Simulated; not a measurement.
**CH8ClNSi2: single points with varied inputs**

Aim: run CH8ClNSi2 under a spread of inputs, and see what each costs and gives.

Method: the settings change from run to run; program: unnamed code, Gaussian basis.

## 1. The geometry

The geometry comes from an earlier relaxation with PBE0-D4 in a triple-zeta def2 set; it is a stationary point, not always the lowest conformer.

SMILES `[SiH3]NC[SiH2]Cl`, 13 atoms, charge 0, spin multiplicity 1.

Atoms are counted from 1 here; the program's logs count them from 0.

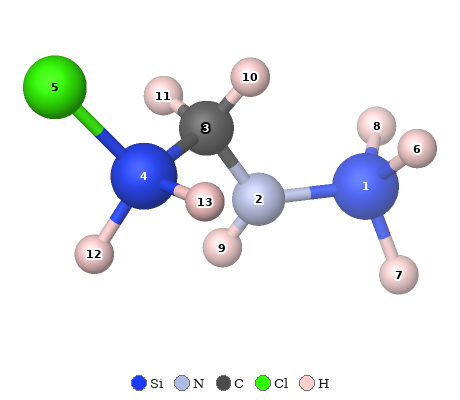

The structure; silicon blue, nitrogen light blue, carbon dark grey, chlorine green, hydrogen pink; atoms are numbered from 1 in the order of the file.

As a file:

```xyz
13
CH8ClNSi2
Si   -2.06809   -0.41292    0.60866
N    -0.52783   -0.57305   -0.14181
C     0.70628   -0.07677    0.45088
Si    1.69596    0.69578   -0.94218
Cl    3.58221    1.23753   -0.30843
H    -2.28618    1.02240    0.92950
H    -3.08218   -0.90307   -0.35886
H    -2.21530   -1.17478    1.88477
H    -0.39085   -1.32675   -0.79671
H     0.47109    0.70703    1.17863
H     1.27411   -0.84099    0.99682
H     1.84929   -0.29626   -2.03656
H     1.01179    1.90705   -1.44990
```

## 2. PBEsol/STO-3G

Set apart from the defaults: charge -1, multiplicity 2, D3(BJ) dispersion.

in.yaml

```yaml
crystal:
  periodic: [false, false, false]
  atoms:
    - {symbol: Si, position_ang: [-2.068093, -0.412924, 0.608658]}
    - {symbol: N, position_ang: [-0.527830, -0.573054, -0.141806]}
    - {symbol: C, position_ang: [0.706279, -0.076770, 0.450877]}
    - {symbol: Si, position_ang: [1.695958, 0.695782, -0.942178]}
    - {symbol: Cl, position_ang: [3.582213, 1.237526, -0.308427]}
    - {symbol: H, position_ang: [-2.286184, 1.022403, 0.929498]}
    - {symbol: H, position_ang: [-3.082183, -0.903074, -0.358864]}
    - {symbol: H, position_ang: [-2.215298, -1.174776, 1.884773]}
    - {symbol: H, position_ang: [-0.390847, -1.326747, -0.796713]}
    - {symbol: H, position_ang: [0.471092, 0.707027, 1.178625]}
    - {symbol: H, position_ang: [1.274109, -0.840988, 0.996821]}
    - {symbol: H, position_ang: [1.849291, -0.296258, -2.036562]}
    - {symbol: H, position_ang: [1.011791, 1.907055, -1.449904]}
basis:
  gaussian: {orbitals: STO-3G}
total_charge: -1
magnetization: {spin_polarized: true, initial_magnetization: 1}
hamiltonian: {xc: {name: PBEsol}, dispersion: d3bj}
```

On the command line:

```
dft run in.yaml --threads 4 --pin off --events-out ev --progress --plain --max-ram 10444MiB
```

Log:

```text
Functional definition: PBEsol
  name "PBEsol"
  cite "Perdew et al., Phys. Rev. Lett. 100, 136406 (2008) doi:10.1103/PhysRevLett.100.136406"
  cite "Perdew, Burke & Ernzerhof, Phys. Rev. Lett. 77, 3865 (1996) doi:10.1103/PhysRevLett.77.3865"
  parent pbesol
  exchange = pbesol_x
  correlation = pbesol_c
542 factors; integrals over basis functions are off by at most 3.3e-5 eV
mean field evaluation 1: about -30498.2340 eV, gradient 1.9e1 eV
mean field evaluation 2: about -30494.2949 eV, gradient 2.4e1 eV
mean field evaluation 4: about -30500.9289 eV, gradient 2.0e0 eV
mean field evaluation 8: about -30500.9307 eV, gradient 2.3e-1 eV
mean field evaluation 16: about -30500.9315 eV, gradient 2.6e-5 eV
mean field -30500.93152768 eV, -1120.8885593684 hartree, gradient 3.2e-5 eV, S^2 0.750780; 0 other end points of the search recorded, 0 dependent functions left out
reference -30500.93155275 eV, -1120.8885602894 hartree; 34, 33 occupied and 11, 12 virtual orbitals, 542 factors
Total energy: -30501.07387633 eV, -1120.8937905847 hartree
```

Wall time 0.9 s (4 threads of Arm Neoverse V1, shared host).

⟨S²⟩ 0.751.

## 3. PBE0/aug-pcseg-2

This run has charge -1, multiplicity 2, density fitting with def2-universal-jkfit, D3(BJ) dispersion.

in.yaml, as its differences from that of step 2:

```diff
@@ -17,5 +17,5 @@
 basis:
-  gaussian: {orbitals: STO-3G}
+  gaussian: {orbitals: aug-pcseg-2, fitting: {mean_field: def2-universal-jkfit}}
 total_charge: -1
 magnetization: {spin_polarized: true, initial_magnetization: 1}
-hamiltonian: {xc: {name: PBEsol}, dispersion: d3bj}
+hamiltonian: {xc: {name: PBE0}, dispersion: d3bj}
```

The command is unchanged.

Log, shortened:

```text
Functional definition: PBE0
  name "PBE0"
  cite "Adamo & Barone, J. Chem. Phys. 110, 6158 (1999) doi:10.1063/1.478522"
  cite "Perdew, Burke & Ernzerhof, Phys. Rev. Lett. 77, 3865 (1996) doi:10.1103/PhysRevLett.77.3865"
  parent pbe
[...]
680 factors; integrals over basis functions are off by at most 1.2e0 eV
[...]
mean field -30925.43781672 eV, -1136.4888777499 hartree, gradient 7.5e-6 eV, S^2 0.750015; 10 other end points of the search recorded, 0 dependent functions left out
reference -30925.43787846 eV, -1136.4888800188 hartree; 34, 33 occupied and 392, 393 virtual orbitals, 680 factors
Total energy: -30925.73031973 eV, -1136.4996270373 hartree
```

Wall time 2.4 min (4 threads of Arm Neoverse V1, shared host); peak memory 2 GiB.

⟨S²⟩ 0.750.

## 4. CCSD(T)/def2-mTZVPP

Options: 4 DIIS vectors, the search for lower states set to full.

in.yaml, as its differences from that of step 3:

```diff
@@ -17,5 +17,5 @@
 basis:
-  gaussian: {orbitals: aug-pcseg-2, fitting: {mean_field: def2-universal-jkfit}}
-total_charge: -1
-magnetization: {spin_polarized: true, initial_magnetization: 1}
-hamiltonian: {xc: {name: PBE0}, dispersion: d3bj}
+  gaussian: {orbitals: def2-mTZVPP}
+hamiltonian: {xc: {name: HF}}
+correlation: {method: ccsd_t, diis_vectors: 4}
+scf: {lower_state_search: full}
```

Same command.

Log, shortened:

```text
Functional definition: HF
  name "HF"
  cite "Fock, Z. Phys. 61, 126 (1930) doi:10.1007/BF01340294"
  parent pbe
[...]
1519 factors; integrals over basis functions are off by at most 1.5e-3 eV
[...]
mean field -30870.11443414 eV, -1134.4557809396 hartree, gradient 2.0e-6 eV, S^2 0.000000; 0 other end points of the search recorded, 0 dependent functions left out
17 core orbitals not correlated: weight in the atoms' cores, before any rotation towards them, 1.000 or more for the frozen orbitals, at most 0.000 for the correlated occupied ones
reference -30870.11443414 eV, -1134.4557809396 hartree; 16, 16 occupied and 131, 131 virtual orbitals, 1519 factors
second order -19.13661452 eV of doubles, -0.00000000 eV of singles
cycle   1  -20.25528330 eV  change    -1.1e0 eV  update   9.7e-2
[...]
cycle  11  -20.90452118 eV  change   -4.9e-6 eV  update   2.7e-6
perturbative correction -0.69130874 eV, -0.0254051278 hartree
Total energy: -30891.71026407 eV, -1135.2494130511 hartree
```

Wall time 30 s (4 threads of Arm Neoverse V1, shared host); peak memory 1.4 GiB.

T1 0.011.

## 5. wPBEh/def2-mTZVP

This run has atoms shaken by 0.03 Å, a point charge of -1.00 e beside it.

in.yaml

```yaml
crystal:
  periodic: [false, false, false]
  atoms:
    - {symbol: Si, position_ang: [-2.018819, -0.451026, 0.600605]}
    - {symbol: N, position_ang: [-0.513440, -0.583750, -0.126985]}
    - {symbol: C, position_ang: [0.731844, -0.084369, 0.516209]}
    - {symbol: Si, position_ang: [1.717892, 0.669763, -0.930603]}
    - {symbol: Cl, position_ang: [3.560277, 1.249792, -0.261572]}
    - {symbol: H, position_ang: [-2.271494, 1.067698, 0.940703]}
    - {symbol: H, position_ang: [-3.070876, -0.924487, -0.363242]}
    - {symbol: H, position_ang: [-2.240994, -1.171997, 1.902251]}
    - {symbol: H, position_ang: [-0.391026, -1.294441, -0.828097]}
    - {symbol: H, position_ang: [0.496982, 0.669372, 1.161672]}
    - {symbol: H, position_ang: [1.234400, -0.803573, 1.002663]}
    - {symbol: H, position_ang: [1.847807, -0.342991, -2.035071]}
    - {symbol: H, position_ang: [0.985318, 1.915369, -1.486578]}
basis:
  gaussian: {orbitals: def2-mTZVP, point_charges: [{charge: -1.00, position_ang: [7.499, -0.576, -0.302]}]}
hamiltonian: {xc: {name: wPBEh}}
```

The command is unchanged.

Log, shortened:

```text
Functional definition: wPBEh
  name "wPBEh"
  cite "Heyd, Scuseria & Ernzerhof, J. Chem. Phys. 118, 8207 (2003) doi:10.1063/1.1564060"
  cite "Krukau, Vydrov, Izmaylov & Scuseria, J. Chem. Phys. 125, 224106 (2006) doi:10.1063/1.2404663"
  cite "Heyd & Scuseria, J. Chem. Phys. 120, 7274 (2004) doi:10.1063/1.1668634"
  cite "Ernzerhof & Perdew, J. Chem. Phys. 109, 3313 (1998) doi:10.1063/1.476928"
  cite "Perdew, Burke & Ernzerhof, Phys. Rev. Lett. 77, 3865 (1996) doi:10.1103/PhysRevLett.77.3865"
  parent pbe
[...]
1349 factors; their error is unknown
150 factors; integrals over basis functions are off by at most 4.2e-7 eV
[...]
mean field -30924.99107520 eV, -1136.4724603018 hartree, gradient 4.5e-5 eV, S^2 0.000000; 0 other end points of the search recorded, 0 dependent functions left out
reference -30924.99112531 eV, -1136.4724621432 hartree; 33, 33 occupied and 95, 95 virtual orbitals, 1349 factors
Total energy: -30924.99112531 eV, -1136.4724621432 hartree
```

Wall time 1.9 s (4 threads of Arm Neoverse V1, shared host); peak memory 0.3 GiB.

## 6. RPBE/ANO-RCC-VTZP

This run has atoms shaken by 0.08 Å, D4 dispersion.

in.yaml

```yaml
crystal:
  periodic: [false, false, false]
  atoms:
    - {symbol: Si, position_ang: [-2.132032, -0.339801, 0.721482]}
    - {symbol: N, position_ang: [-0.494636, -0.533091, -0.128586]}
    - {symbol: C, position_ang: [0.628982, -0.126752, 0.670195]}
    - {symbol: Si, position_ang: [1.768616, 0.667948, -0.788476]}
    - {symbol: Cl, position_ang: [3.496311, 1.343218, -0.138979]}
    - {symbol: H, position_ang: [-2.442041, 0.989354, 1.011537]}
    - {symbol: H, position_ang: [-3.102522, -0.799575, -0.383397]}
    - {symbol: H, position_ang: [-2.042428, -0.994037, 1.895122]}
    - {symbol: H, position_ang: [-0.287895, -1.209479, -0.779732]}
    - {symbol: H, position_ang: [0.358056, 0.740256, 1.092665]}
    - {symbol: H, position_ang: [1.242671, -0.936676, 1.066306]}
    - {symbol: H, position_ang: [1.813035, -0.267071, -1.982816]}
    - {symbol: H, position_ang: [0.911434, 1.814640, -1.481939]}
basis:
  gaussian: {orbitals: ANO-RCC-VTZP}
hamiltonian: {xc: {name: RPBE}, dispersion: d4}
output: {forces: true}
```

Launched as before.

Log, shortened:

```text
Functional definition: RPBE
  name "RPBE"
  cite "Hammer, Hansen & Nørskov, Phys. Rev. B 59, 7413 (1999) doi:10.1103/PhysRevB.59.7413"
  cite "Perdew, Burke & Ernzerhof, Phys. Rev. Lett. 77, 3865 (1996) doi:10.1103/PhysRevLett.77.3865"
[...]
1931 factors; their error is unknown
[...]
mean field -31008.21068053 eV, -1139.5307243894 hartree, gradient 2.9e-5 eV, S^2 0.000000; 0 other end points of the search recorded, 0 dependent functions left out
[...]
reference -31008.21075964 eV, -1139.5307272968 hartree; 33, 33 occupied and 241, 241 virtual orbitals, 1931 factors
Total energy: -31009.30089197 eV, -1139.5707889209 hartree
Relativity: scalar
Atom 0 at    -2.132032    -0.339801     0.721482 Å, force     1.556900    -0.894734    -5.337201 eV/Å
Atom 1 at    -0.494636    -0.533091    -0.128586 Å, force    -2.858851     1.906744     2.513381 eV/Å
[...]
Atom 3 at     1.768616     0.667948    -0.788476 Å, force    -3.778557    -0.187851    -1.162543 eV/Å
Atom 4 at     3.496311     1.343218    -0.138979 Å, force     2.333911     0.781293     0.658943 eV/Å
Atom 5 at    -2.442041     0.989354     1.011537 Å, force    -0.211163     2.117233     0.340669 eV/Å
Atom 6 at    -3.102522    -0.799575    -0.383397 Å, force     0.193787    -0.047604     0.797120 eV/Å
Atom 7 at    -2.042428    -0.994037     1.895122 Å, force    -0.133576    -1.915166     3.041888 eV/Å
Atom 8 at    -0.287895    -1.209479    -0.779732 Å, force     0.069566    -2.025446    -1.811786 eV/Å
Atom 9 at     0.358056     0.740256     1.092665 Å, force    -0.509608     2.914345     3.025198 eV/Å
Atom 10 at     1.242671    -0.936676     1.066306 Å, force    -0.188047     0.200433     1.171570 eV/Å
Atom 11 at     1.813035    -0.267071    -1.982816 Å, force     0.386470    -0.183138     0.423231 eV/Å
Atom 12 at     0.911434     1.814640    -1.481939 Å, force     0.700733    -0.603535     0.818662 eV/Å
Dipole moment:    -0.189143    -0.246358     0.186495 e Å
```

It took 11 s on 4 threads of Arm Neoverse V1, shared host; peak memory 0.65 GiB.

Largest force 5.631 eV/Å, dipole 1.74 D.

[end of part 1 of 2]
